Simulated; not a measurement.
# Atoms in Cu₃Pt

Cu₃Pt in the cubic space group Pm3̄m, with a = 3.727 Å. This is the relaxed structure, by PBE.

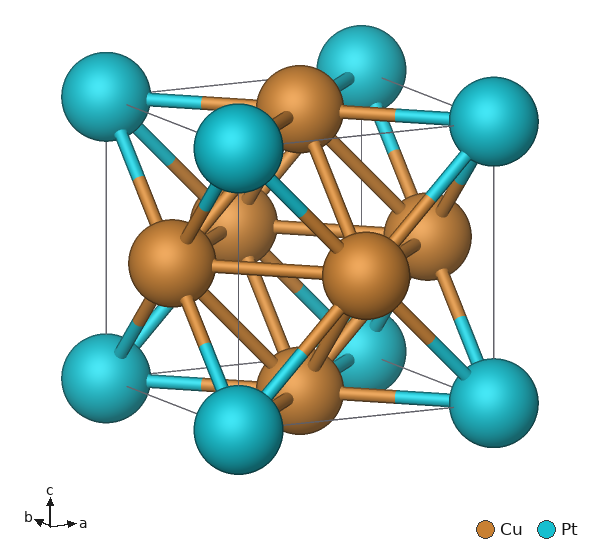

The picture shows more atoms than one cell owns: a corner is shared by eight cells, an edge by four and a face by two. That gives:

```
element        place  drawn  share of each  atoms
     Cu    on a face      6            1/2      3
     Pt  at a corner      8            1/8      1
```

So the cell holds 3 Cu and 1 Pt, which is one formula unit of Cu₃Pt.

Its volume is 51.77 Å³ and the atoms in it weigh 385.72 u, so the density is 385.72 × 1.6605 / 51.77 = 12.37 g/cm³.

Measured cost: 8 s on 4 threads of Arm Neoverse V2, shared host (cell relaxation, PBE, Cu3Pt, 4 atoms, k-mesh 10×10×10, cutoff 420 eV).
